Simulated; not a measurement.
## Charge state −1 of F_i (void) in ZrO2 (P2_1/c)

Aim: the structure, spin and electronic states of F_i (void) in ZrO2 (P2_1/c) with charge −1. The model is a cell of 96 host atoms with 1 F put in.

Calculated with an electronic-structure code; plane-wave PAW DFT, r2SCAN; relaxation and single points of a defect supercell at fixed charge in a uniform background.

**1. Set-up**

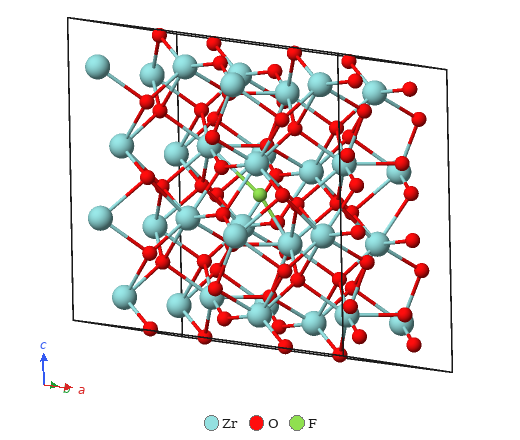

The cell as given, slightly off an axis (zirconium light teal, oxygen red, fluorine green). Bonds to atoms that aren't drawn are left out.

The cell holds 97 atoms: 32 Zr, 64 O and 1 F. Cell: a = 10.304 Å, b = 10.454 Å, c = 10.658 Å, α = 90.0°, β = 99.4°, γ = 90.0°. It derives from ZrO2 (space group P2_1/c). Nearest the centre at fractional (0.042, 0.491, 0.255): F97 at 0.00 Å, Zr28 at 2.04 Å, O59 at 2.04 Å, O30 at 2.04 Å, O29 at 2.04 Å, O60 at 2.07 Å, O8 at 2.25 Å, Zr49 at 2.57 Å. The cell carries charge −1.

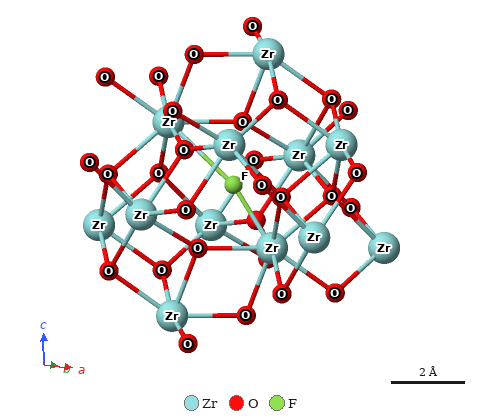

The atoms within 5 Å of the centre.

The host's dielectric constants go in as inputs: principal values (4.99, 5.46, 5.48) for the electrons alone, principal values (17.55, 22.75, 24.92) with the ions, computed on the host (DFPT, PBEsol, on the r2SCAN cell), and a cell off the functional's own equilibrium shifts the ionic part.

The cell's shortest repeat is 10.3 Å.

**2. Relaxation, r2SCAN**

Each atom starts 0.05 Å or so off its site in a random direction. Forces are taken at one point at (¼, ¼, ¼). The cell holds 1 electron more than the neutral one, with a uniform background that keeps it neutral on the whole.

File qm1.relax/input.yaml:

```yaml
crystal:
  lattice:
    - [10.30448712, 0.0, 0.00352834]
    - [0.0, 10.45403705, 0.0]
    - [-1.74354127, 0.0, 10.51483505]
  atoms:
    - { symbol: Zr, position: [0.36192815, 0.47894413, 0.39512011] }
    - { symbol: Zr, position: [0.36192815, 0.27105587, 0.14512011] }
    - { symbol: Zr, position: [0.13807185, 0.22894413, 0.35487989] }
[... 1 atom line left out ...]
    - { symbol: O, position: [0.0346024, 0.08315554, 0.42201239] }
    - { symbol: O, position: [0.0346024, 0.16684446, 0.17201239] }
[... 1 atom line left out ...]
    - { symbol: O, position: [0.22480158, 0.37868602, 0.23895345] }
    - { symbol: O, position: [0.27519842, 0.12131398, 0.26104655] }
    - { symbol: O, position: [0.22480158, 0.37131398, 0.48895345] }
    - { symbol: O, position: [0.4653976, 0.33315554, 0.32798761] }
    - { symbol: O, position: [0.4653976, 0.41684446, 0.07798761] }
[... 6 atom lines left out ...]
    - { symbol: O, position: [0.27519842, 0.12868602, 0.51104655] }
[... 2 atom lines left out ...]
    - { symbol: O, position: [0.22480158, 0.37131398, 0.98895345] }
[... 3 atom lines left out ...]
    - { symbol: Zr, position: [0.36192815, 0.77105587, 0.14512011] }
    - { symbol: Zr, position: [0.13807185, 0.72894413, 0.35487989] }
    - { symbol: Zr, position: [0.13807185, 0.52105587, 0.10487989] }
    - { symbol: O, position: [0.0346024, 0.58315554, 0.42201239] }
    - { symbol: O, position: [0.0346024, 0.66684446, 0.17201239] }
    - { symbol: O, position: [0.27519842, 0.62868602, 0.01104655] }
    - { symbol: O, position: [0.22480158, 0.87868602, 0.23895345] }
    - { symbol: O, position: [0.27519842, 0.62131398, 0.26104655] }
    - { symbol: O, position: [0.22480158, 0.87131398, 0.48895345] }
[... 5 atom lines left out ...]
    - { symbol: Zr, position: [0.13807185, 0.52105587, 0.60487989] }
    - { symbol: O, position: [0.0346024, 0.58315554, 0.92201239] }
    - { symbol: O, position: [0.0346024, 0.66684446, 0.67201239] }
    - { symbol: O, position: [0.27519842, 0.62868602, 0.51104655] }
[... 5 atom lines left out ...]
    - { symbol: Zr, position: [0.86192815, 0.47894413, 0.39512011] }
    - { symbol: Zr, position: [0.86192815, 0.27105587, 0.14512011] }
[... 5 atom lines left out ...]
    - { symbol: O, position: [0.72480158, 0.37868602, 0.23895345] }
    - { symbol: O, position: [0.77519842, 0.12131398, 0.26104655] }
    - { symbol: O, position: [0.72480158, 0.37131398, 0.48895345] }
    - { symbol: O, position: [0.9653976, 0.33315554, 0.32798761] }
    - { symbol: O, position: [0.9653976, 0.41684446, 0.07798761] }
    - { symbol: Zr, position: [0.86192815, 0.47894413, 0.89512011] }
[... 8 atom lines left out ...]
    - { symbol: O, position: [0.72480158, 0.37131398, 0.98895345] }
    - { symbol: O, position: [0.9653976, 0.33315554, 0.82798761] }
    - { symbol: O, position: [0.9653976, 0.41684446, 0.57798761] }
[... 1 atom line left out ...]
    - { symbol: Zr, position: [0.86192815, 0.77105587, 0.14512011] }
    - { symbol: Zr, position: [0.63807185, 0.72894413, 0.35487989] }
    - { symbol: Zr, position: [0.63807185, 0.52105587, 0.10487989] }
[... 2 atom lines left out ...]
    - { symbol: O, position: [0.77519842, 0.62868602, 0.01104655] }
[... 1 atom line left out ...]
    - { symbol: O, position: [0.77519842, 0.62131398, 0.26104655] }
[... 1 atom line left out ...]
    - { symbol: O, position: [0.9653976, 0.83315554, 0.32798761] }
    - { symbol: O, position: [0.9653976, 0.91684446, 0.07798761] }
[... 6 atom lines left out ...]
    - { symbol: O, position: [0.77519842, 0.62868602, 0.51104655] }
[... 5 atom lines left out ...]
    - { symbol: F, position: [0.042245, 0.490765, 0.254874] }
  host:
    repeats: [2, 2, 2]
    atoms:
      - { symbol: Zr, position: [0.7238563, 0.95788826, 0.79024022] }
      - { symbol: Zr, position: [0.7238563, 0.54211174, 0.29024022] }
      # ... 10 more atoms of the perfect host
total_charge: -1
basis:
  ecutwfc: 500
  xc_grid: 2
hamiltonian:
  xc: r2scan
  pseudopotentials: { kind: paw, paw: { folder: soft_1 } }
kpoints:
  mp_grid: { grid: [1, 1, 1], shift: [0.25, 0.25, 0.25] }
scf:
  occupations: { method: fixed }
  max_iter: 60
output:
  forces: true
  charged_corrections:
    epsilon: [[5.41, 0.0, 0.17], [0.0, 5.46, 0.0], [0.17, 0.0, 5.06]]
    static_epsilon: [[24.57, 0.0, 1.56], [0.0, 22.75, 0.0], [1.56, 0.0, 17.9]]
    defect_position: [0.042245, 0.490765, 0.254874]
relax:
  f_tol: 0.02
  max_steps: 80
  random_displacement: { amplitude: 0.05, seed: 1609 }
checkpoint:
  write: "../qm1.relax.run"
  compress: false
  write_wavefunctions: true
  write_every: 100000
```

Run with:

```sh
$ dft run input.yaml --threads 4 --pin off --max-ram 15073MiB --backend cpu --events-out ev --progress --plain --runs-dir out
```

Numbers of over 12 decimals in the logs are rounded to 6 here.

The program printed:

```text
[... repeated set-up lines and file paths are left out, and long positions are rounded to six places ...]
Engine: dft, x86_64-unknown-linux-gnu
Pseudopotentials: kind: paw
Pseudopotential: Zr, paw, valence charge 12, recommended cutoff 500 eV (meta_gga), soft_1/Zr.paw
Pseudopotential: O, paw, valence charge 6, recommended cutoff 500 eV (meta_gga), soft_1/O.paw
Pseudopotential: F, paw, valence charge 7, recommended cutoff 500 eV (meta_gga), soft_1/F.paw
Functional definition: r2SCAN
  parameter k0 = 0.174
  parameter k1 = 0.065
  parameter a1 = 4.9479
  exchange = r2scan_x(k0 = k0, k1 = k1, a1 = a1)
  correlation = r2scan_c
Crystal: 97 atoms, lattice volume = 1132.759 Å³
Basis set: ecut = 500 eV, 28759 PW (Γ), exchange–correlation on 160×160×160 points (8 copies of the dense FFT grid, shifted against one another)
Bands: 485, of which v1, the nominal top of the filled ones, is band 388 counted from 1 (387 counted from 0)
Symmetry: 1 space group operations
k-points: 1
Non-local potential: Zr, projectors of the file, l = 0: 3, l = 1: 2, l = 2: 2, l = 3: 1
Non-local potential: O, projectors of the file, l = 0: 2, l = 1: 2, l = 2: 1
Non-local potential: F, projectors of the file, l = 0: 2, l = 1: 2, l = 2: 1
PAW form: soft (Blöchl's): semilocal exchange-correlation on the pseudo side does not see the compensation charge
PAW frozen core: Zr, regenerated for the run's functional (the file was generated under x = pbe(κ = 0.804, μ = 0.219515), c = pbe(β = 0.066725))
PAW frozen core: O, regenerated for the run's functional (the file was generated under x = pbe(κ = 0.804, μ = 0.219515), c = pbe(β = 0.066725))
PAW frozen core: F, regenerated for the run's functional (the file was generated under x = pbe(κ = 0.804, μ = 0.219515), c = pbe(β = 0.066725))
PAW one-centre angular grid: Zr, 590 points (default); XC on 160 Gauss nodes
PAW one-centre angular grid: O, 302 points (default); XC on 160 Gauss nodes
PAW one-centre angular grid: F, 302 points (default); XC on 160 Gauss nodes
Initial density: superposition of atomic densities (chi_scale 0.1, normalization cell, long waves kept (reshape's long-wave potential 0.50 eV rms))
Initial wavefunctions: pseudopotential atomic-orbital guess
Functional: x = r2scan, c = r2scan; τ floored in thin density (d = 2e-4 eV/Å³)
SCF iter   1: F=—  HF=-171631.505656 eV  |F-HF|=—  |Δ(HF+E_count)|=         —  Δρ=1.39e-1  dr2=4.11e2  dr2_τ=1.50e1  ethr=3.10e-3  ⟨swp⟩=5.0  Hψ=1362  notcnv=0  defer=90
preconditioner: auto → Resta (q_TF=auto, 2.562 Å⁻¹)  ε∞=5.2  [insulator: Δε(μ)=0.091 eV  Ē_g=12.347 eV  n_scr=316 (ndim 8)  ℏωp=25.2 eV  f_vac=0.000  ε∞_Penn≈5.2]
SCF iter   2: F=—  HF=-171636.226200 eV  |F-HF|=—  |Δ(HF+E_count)|=    4.72e0  Δρ=9.89e-2  dr2=7.85e1  dr2_τ=9.97e0  ethr=3.10e-3  ⟨swp⟩=5.0  Hψ=2023  notcnv=0  defer=94
SCF iter   3: F=—  HF=-171620.498289 eV  |F-HF|=—  |Δ(HF+E_count)|=    1.57e1  Δρ=5.12e-2  dr2=2.69e1  dr2_τ=1.03e0  ethr=3.10e-3  ⟨swp⟩=4.0  Hψ=1242  notcnv=0  defer=94
SCF iter   4: F=—  HF=-171615.823231 eV  |F-HF|=—  |Δ(HF+E_count)|=    4.68e0  Δρ=1.93e-2  dr2=2.51e0  dr2_τ=2.20e-1  ethr=3.10e-3  ⟨swp⟩=4.0  Hψ=1062  notcnv=0  defer=91
SCF iter   5: F=—  HF=-171615.821339 eV  |F-HF|=—  |Δ(HF+E_count)|=   1.89e-3  Δρ=1.09e-2  dr2=1.14e0  dr2_τ=1.12e-1  ethr=3.24e-4  ⟨swp⟩=4.0  Hψ=793  notcnv=0  defer=93
SCF iter   6: F=—  HF=-171615.575324 eV  |F-HF|=—  |Δ(HF+E_count)|=   2.46e-1  Δρ=2.28e-3  dr2=6.42e-2  dr2_τ=3.90e-3  ethr=1.46e-4  ⟨swp⟩=3.0  Hψ=782  notcnv=0  defer=95
SCF iter   7: F=—  HF=-171615.578591 eV  |F-HF|=—  |Δ(HF+E_count)|=   3.27e-3  Δρ=2.06e-3  dr2=5.54e-2  dr2_τ=3.22e-3  ethr=8.27e-6  ⟨swp⟩=4.0  Hψ=763  notcnv=0  defer=95
SCF iter   8: F=—  HF=-171615.569978 eV  |F-HF|=—  |Δ(HF+E_count)|=   8.61e-3  Δρ=8.62e-4  dr2=9.66e-3  dr2_τ=3.36e-4  ethr=7.14e-6  ⟨swp⟩=3.0  Hψ=781  notcnv=0  defer=95
SCF iter   9: F=—  HF=-171615.566484 eV  |F-HF|=—  |Δ(HF+E_count)|=   3.49e-3  Δρ=3.65e-4  dr2=2.42e-3  dr2_τ=7.91e-5  ethr=1.25e-6  ⟨swp⟩=3.0  Hψ=658  notcnv=0  defer=95
SCF iter  10: F=—  HF=-171615.565959 eV  |F-HF|=—  |Δ(HF+E_count)|=   5.25e-4  Δρ=7.45e-5  dr2=8.74e-5  dr2_τ=3.88e-6  ethr=3.11e-7  ⟨swp⟩=4.0  Hψ=662  notcnv=0  defer=95
SCF iter  11: F=—  HF=-171615.565951 eV  |F-HF|=—  |Δ(HF+E_count)|=   7.34e-6  Δρ=3.32e-5  dr2=1.09e-5  dr2_τ=1.20e-6  ethr=1.13e-8  ⟨swp⟩=4.0  Hψ=757  notcnv=0  defer=95
SCF iter  12: F=-171615.565949 eV  HF=-171615.565949 eV  |F-HF|=1.49e-7  |Δ(HF+E_count)|=   1.76e-6  Δρ=8.13e-6  dr2=6.28e-7  dr2_τ=8.96e-8  ethr=1.29e-9  ⟨swp⟩=5.0  Hψ=1435  notcnv=0
SCF 1 converged in 12 iterations: F = -171615.565949 eV  dr2 = 6.28e-7
  greatest PAW one-centre occupation: 1.005 electrons in one spin orbital (limit 2), on the Zr atom at site 27 (counted from 0), in its partial waves of l = 0
relax step   1: F+E_penalty+E_count = -171615.56594933 eV  Δ(F+E_penalty+E_count) = +0.000e0 eV  max|allowed force component| = 5.337e0 eV/Å  Δτ_max = 0.0000 Å  (12 SCF iters, dr2 threshold 1.00e-5 eV, accepted)
[... the SCF cycles and remarks between the steps are left out from here to the last step ...]
relax step   2: F+E_penalty+E_count = -171619.41905360 eV  Δ(F+E_penalty+E_count) = -3.853e0 eV  max|allowed force component| = 1.473e0 eV/Å  Δτ_max = 0.1949 Å  (6 SCF iters, dr2 threshold 1.00e-4 eV, accepted)
relax step   3: F+E_penalty+E_count = -171620.30716753 eV  Δ(F+E_penalty+E_count) = -8.881e-1 eV  max|allowed force component| = 7.872e-1 eV/Å  Δτ_max = 0.1955 Å  (6 SCF iters, dr2 threshold 1.00e-4 eV, accepted)
relax step   4: F+E_penalty+E_count = -171620.66647528 eV  Δ(F+E_penalty+E_count) = -3.593e-1 eV  max|allowed force component| = 3.066e-1 eV/Å  Δτ_max = 0.2000 Å  (6 SCF iters, dr2 threshold 4.72e-5 eV, accepted)
relax step   5: F+E_penalty+E_count = -171620.68379112 eV  Δ(F+E_penalty+E_count) = -1.732e-2 eV  max|allowed force component| = 5.923e-1 eV/Å  Δτ_max = 0.1874 Å  (6 SCF iters, dr2 threshold 1.43e-5 eV, accepted)
relax step   6: F+E_penalty+E_count = -171620.73164943 eV  Δ(F+E_penalty+E_count) = -4.786e-2 eV  max|allowed force component| = 1.286e-1 eV/Å  Δτ_max = 0.0561 Å  (5 SCF iters, dr2 threshold 5.32e-5 eV, accepted)
relax step   7: F+E_penalty+E_count = -171620.73663624 eV  Δ(F+E_penalty+E_count) = -4.987e-3 eV  max|allowed force component| = 2.943e-2 eV/Å  Δτ_max = 0.0204 Å  (6 SCF iters, dr2 threshold 1.03e-6 eV, accepted)
SCF iter   1: F=—  HF=-171620.737568 eV  |F-HF|=—  |Δ(HF+E_count)|=         —  Δρ=3.13e-4  dr2=7.94e-4  dr2_τ=7.67e-3  ethr=1.01e-6  ⟨swp⟩=4.0  Hψ=923  notcnv=0  defer=95
SCF iter   2: F=—  HF=-171620.738836 eV  |F-HF|=—  |Δ(HF+E_count)|=   1.27e-3  Δρ=1.30e-4  dr2=1.52e-4  dr2_τ=1.10e-5  ethr=1.02e-7  ⟨swp⟩=2.0  Hψ=874  notcnv=0  defer=93
SCF iter   3: F=—  HF=-171620.738807 eV  |F-HF|=—  |Δ(HF+E_count)|=   2.84e-5  Δρ=3.52e-5  dr2=9.86e-6  dr2_τ=1.41e-6  ethr=1.95e-8  ⟨swp⟩=2.0  Hψ=748  notcnv=0  defer=93
SCF iter   4: F=—  HF=-171620.736985 eV  |F-HF|=—  |Δ(HF+E_count)|=   1.82e-3  Δρ=1.49e-5  dr2=1.79e-6  dr2_τ=2.42e-7  ethr=1.27e-9  ⟨swp⟩=2.0  Hψ=748  notcnv=0  defer=93
SCF iter   5: F=—  HF=-171620.736985 eV  |F-HF|=—  |Δ(HF+E_count)|=   2.07e-8  Δρ=4.38e-6  dr2=1.52e-7  dr2_τ=2.17e-8  ethr=2.30e-10  ⟨swp⟩=2.0  Hψ=652  notcnv=0  defer=93
SCF iter   6: F=-171620.736985 eV  HF=-171620.736985 eV  |F-HF|=1.02e-9  |Δ(HF+E_count)|=   4.46e-8  Δρ=1.39e-6  dr2=1.39e-8  dr2_τ=1.98e-9  ethr=1.29e-11  ⟨swp⟩=4.0  Hψ=1285  notcnv=0
SCF 8 converged in 6 iterations: F = -171620.736985 eV  dr2 = 1.39e-8
relax step   8: F+E_penalty+E_count = -171620.73698514 eV  Δ(F+E_penalty+E_count) = -3.489e-4 eV  max|allowed force component| = 3.498e-3 eV/Å  Δτ_max = 0.0086 Å  (6 SCF iters, accepted)
NSCF: frozen V_eff on 1 k-points
the band table was solved once a step of the walk had ended and its energy, with any forces and stress, was formed, with the checks that follow a solve (1987 applications of the Hamiltonian). They found nothing against the state; [...]
iter 1 solved again at ethr=1.82e-12 eV; its pass at ethr=3.10e-3 eV (dr2=1.41e-8 eV) is discarded
SCF iter   1: F=—  HF=-171620.736985 eV  |F-HF|=—  |Δ(HF+E_count)|=         —  Δρ=1.39e-6  dr2=1.40e-8  dr2_τ=1.99e-9  ethr=1.82e-12  ⟨swp⟩=2.0  Hψ=1709  notcnv=0
SCF iter   2: F=-171620.736985 eV  HF=-171620.736985 eV  |F-HF|=2.07e-9  |Δ(HF+E_count)|=   1.63e-9  Δρ=6.20e-7  dr2=3.20e-9  dr2_τ=4.17e-10  ethr=1.80e-12  ⟨swp⟩=3.0  Hψ=1137  notcnv=0
SCF 9 converged in 2 iterations: F = -171620.736985 eV  dr2 = 3.20e-9
NSCF: frozen V_eff on 1 k-points
the band table was solved once a step of the walk had ended and its energy, with any forces and stress, was formed, with the checks that follow a solve (1359 applications of the Hamiltonian). They found nothing against the state; [...]
SCF converged after 2 iterations
Free energy (F): -171620.736985 eV
Harris-Foulkes:  -171620.736985 eV  (|F-HF|=2.07e-9)
Internal energy: -171620.736985 eV  (E = F + TS)
E sigma→0 (E₀):  -171620.736985 eV
Fermi energy:    10.165595 eV
--- Per-component energies (eV) ---
  E_band       = -3580.734026
  E_kinetic    = 21261.644318
  E_local      = -40117.739374  (includes V_loc(G=0)·N_el)
  E_nonlocal   = 5687.327927
  E_hartree    = 14005.100804
  E_xc         = -9474.818552
  E_vxc        = -13242.556296  (∫ρ·V_xc dr)
  E_paw        = -106129.556820  (= ΣΔE_a)
  E_vpaw       = -5989.320905  (= ΣTr[D̂ρ^β])
  E_aug_tail   = 0.017381  (compensation charges beyond the density's cutoff)
  E_vtau       = 809.691601  (kinetic-family band-sum trace: ∫τ·v_τ [+ j·A + Jᵃ·Aᵃ] dr)
  E_ewald      = -56845.365307
  E_core_change = -7.347362  (= ΣΔE_core)
  E_smearing   = -0.000000  (= −TS)
  E_closure    = 0.000000  (closes the sum)
  E_deformation_potential = -20.209997  (in the stress; not in F)
  Σ components = -171620.736985   (vs F -171620.736985, Δ=0.00e0)
--- Forces (eV/Å), atoms counted from 1 ---
  atom   1  Zr    -0.00173766     0.00154343    -0.00099141
  atom   2  Zr    -0.00111428     0.00040335     0.00044464
  [... 5 atoms left out ...]
  atom   8  O      0.00025080     0.00012345    -0.00263620
  [... 18 atoms left out ...]
  atom  27  Zr    -0.00011144    -0.00233311    -0.00113392
  atom  28  Zr     0.00200088     0.00071234     0.00171721
  atom  29  O     -0.00129002     0.00094026    -0.00215194
  atom  30  O     -0.00021804     0.00292051     0.00029856
  [... 2 atoms left out ...]
  atom  33  O      0.00319103     0.00161569    -0.00055133
  [... 15 atoms left out ...]
  atom  49  Zr    -0.00133095    -0.00124740     0.00144316
  [... 9 atoms left out ...]
  atom  59  O     -0.00237578    -0.00043501    -0.00126065
  atom  60  O      0.00057527    -0.00097910     0.00218027
  [... 36 atoms left out ...]
  atom  97  F      0.00087492    -0.00235317    -0.00265123
  max |Σ_I F_I| component: 1.17e-3 eV/Å
--- Charged-cell corrections in eV (Makov–Payne, q = -1.000 e, ε = [[24.570, 0.000, 1.560], [0.000, 22.750, 0.000], [1.560, 0.000, 17.900]]) ---
  F (periodic)     = -171620.736985  (uncorrected; the corrections below are reported, never added to it)
  E_corr1          = +0.090423  (monopole, q²α_M/2ε̄L, of the cell on which ε is isotropic)
  F Makov-Payne    = -171620.646562  (F + E_corr1; no measured alignment; for a localised charge, not one spread in a band: unchecked)
  no potential alignment in this run, which stands beside a crystal: run the host's input off dft write-host-input, and read the two finished runs by dft place-levels (neither reads a slab, a wire or a sheet, whose cell leaves a vacuum)
--- Band table (eV) ---
  k-point 0: bands = ["-39.1278", "-38.9820", "-38.9685", "-38.9586", [... 477 left out ...] "17.5580", "17.5770", "17.6347", "17.6673"]
--- Relaxed structure (8 steps of the walk, 8 accepted, 0 SCFs on fresh bases) ---
  F+E_penalty+E_count = -171620.73698514 eV   max|allowed force component| = 3.498e-3 eV/Å
  atoms:
    - { symbol: Zr, position: [0.360122, 0.476939, 0.393097] }
    - { symbol: Zr, position: [0.363389, 0.269834, 0.144017] }
    [... 5 atoms left out ...]
    - { symbol: O, position: [0.232785, 0.372521, 0.237785] }
    [... 18 atoms left out ...]
    - { symbol: Zr, position: [0.129691, 0.722526, 0.352045] }
    - { symbol: Zr, position: [0.132850, 0.519764, 0.111284] }
    - { symbol: O, position: [0.013091, 0.626639, 0.461983] }
    - { symbol: O, position: [0.042832, 0.691867, 0.152348] }
    [... 2 atoms left out ...]
    - { symbol: O, position: [0.278969, 0.622953, 0.261709] }
    [... 15 atoms left out ...]
    - { symbol: Zr, position: [0.874456, 0.483224, 0.394971] }
    [... 9 atoms left out ...]
    - { symbol: O, position: [0.954604, 0.316392, 0.335651] }
    - { symbol: O, position: [0.961787, 0.413145, 0.076451] }
    [... 36 atoms left out ...]
    - { symbol: F, position: [0.064113, 0.515869, 0.292915] }
```

Elapsed: 6.6 min, on 4 threads of Intel Xeon Platinum 8259CL at 2.50GHz (Skylake/Cascade Lake), shared host; peak memory 4.3 GiB.

Relaxation path:

```tsv
step	energy less that of the first step (eV)	largest force component (eV/Å)
1	0.0000	5.3366
2	-3.8531	1.4729
3	-4.7412	0.7872
4	-5.1005	0.3066
5	-5.1178	0.5923
6	-5.1657	0.1286
7	-5.1707	0.0294
8	-5.1710	0.0035
```

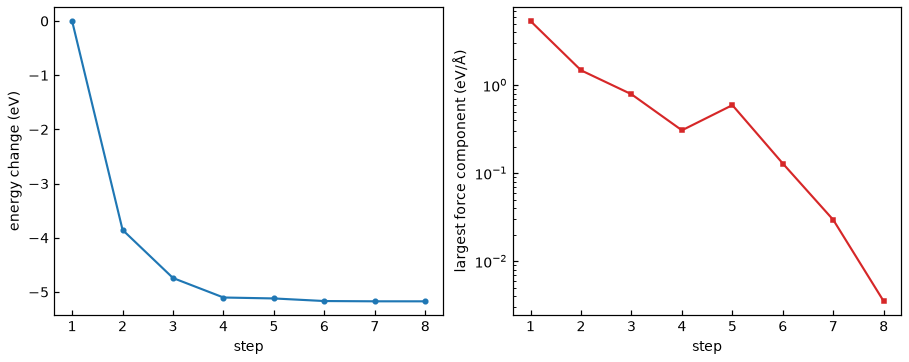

Energy and largest force along the relaxation.

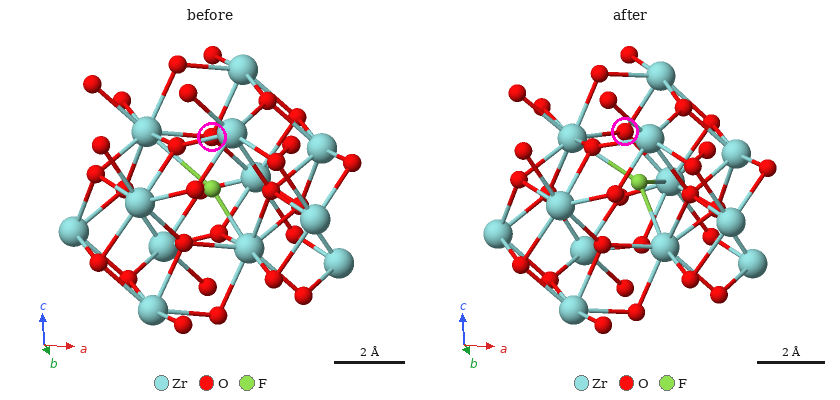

Before and after: the atoms that start within 5 Å of the centre. O29, which moves most, is ringed if it is among them.

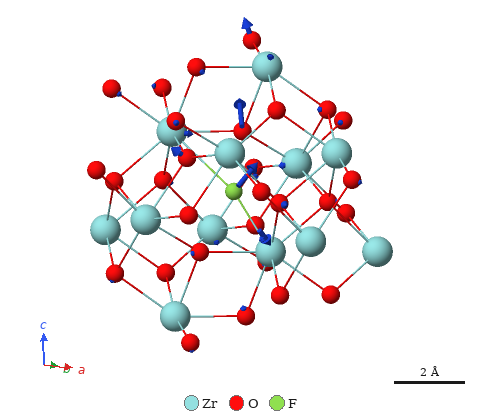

Displacements in the relaxation from the typed sites near the centre, exaggerated, the mean shift taken out; the longest in the cell stands for 0.68 Å.

The atoms that moved most (Å, from the sites as typed, ahead of the random displacement, the mean shift of all atoms taken out):

```tsv
atom	dx	dy	dz	length
O29	-0.288	0.453	0.422	0.682
F97	0.162	0.261	0.401	0.505
O30	0.122	0.260	-0.205	0.353
O42	-0.085	-0.104	0.236	0.272
O59	-0.121	-0.177	0.082	0.230
Zr49	0.133	0.043	0.000	0.139
O84	-0.060	0.123	-0.006	0.137
O8	0.088	-0.066	-0.011	0.110
```

The largest force component ends at 0.0035 eV/Å, within the tolerance of 0.02 eV/Å. The energy fell by 5.17 eV, counted from the randomly displaced start.

Neighbours of F97 at the end:

```tsv
atom	distance (Å)
Zr28	2.168
O29	2.275
Zr27	2.320
O30	2.360
Zr49	2.411
O8	2.438
O59	2.449
O33	2.551
O60	2.606
```

[end of part 1 of 2]

[Logs are printed without paths, hosts, clocks, repeated set-up lines and the standing remarks that a program may print on its own settings, such as how far it seeks lower states.]

[Hosts, paths, dates, database ids (printed as entryN), source tags and the programs' standing remarks are cut or masked in the printed files.]

[A defect's name tells the site on which it was built; relaxed atoms can leave that site.]

[For some hosts the program warned that the k-mesh of the response run may be too coarse for force constants and the static dielectric constant; such warnings are not shown here.]
